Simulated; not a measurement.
# Counting the atoms in a cell of CaPd₂Ge₂

CaPd₂Ge₂, tetragonal, space group I4/mmm (No. 139), a = 4.200 Å and c = 10.022 Å. The picture shows the structure after relaxing cell and atoms with PBEsol with D3(BJ) dispersion.

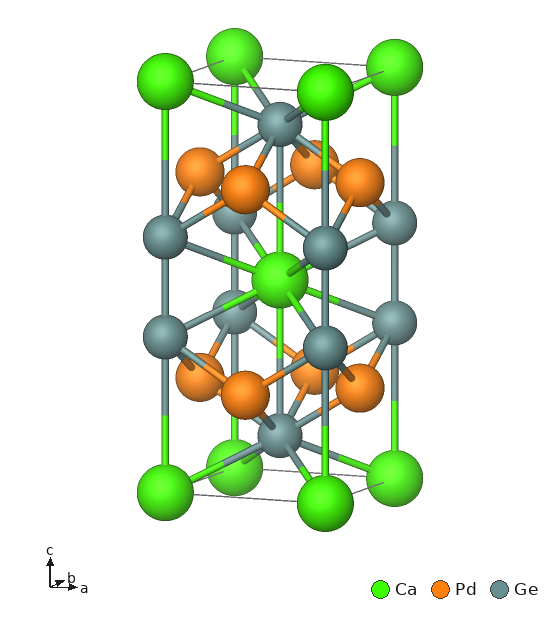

An atom on a face belongs half to this cell, one on an edge a quarter and one at a corner an eighth, since the neighbouring cells share it. That gives:

```
element        place  drawn  share of each  atoms
     Ca  at a corner      8            1/8      1
     Ca       inside      1              1      1
     Pd    on a face      8            1/2      4
     Ge   on an edge      8            1/4      2
     Ge       inside      2              1      2
```

So the cell holds 2 Ca, 4 Pd and 4 Ge, which is two formula units of CaPd₂Ge₂.

Its volume is 176.74 Å³ and the atoms in it weigh 796.36 u, so the density is 796.36 × 1.6605 / 176.74 = 7.48 g/cm³.

Cost of the run (cell relaxation, PBEsol+D3(BJ), CaGe2Pd2, 5 atoms, k-mesh 10×10×10, cutoff 420 eV): 11 s of wall time on 8 threads of Intel Xeon 6975P-C (Granite Rapids), shared host.
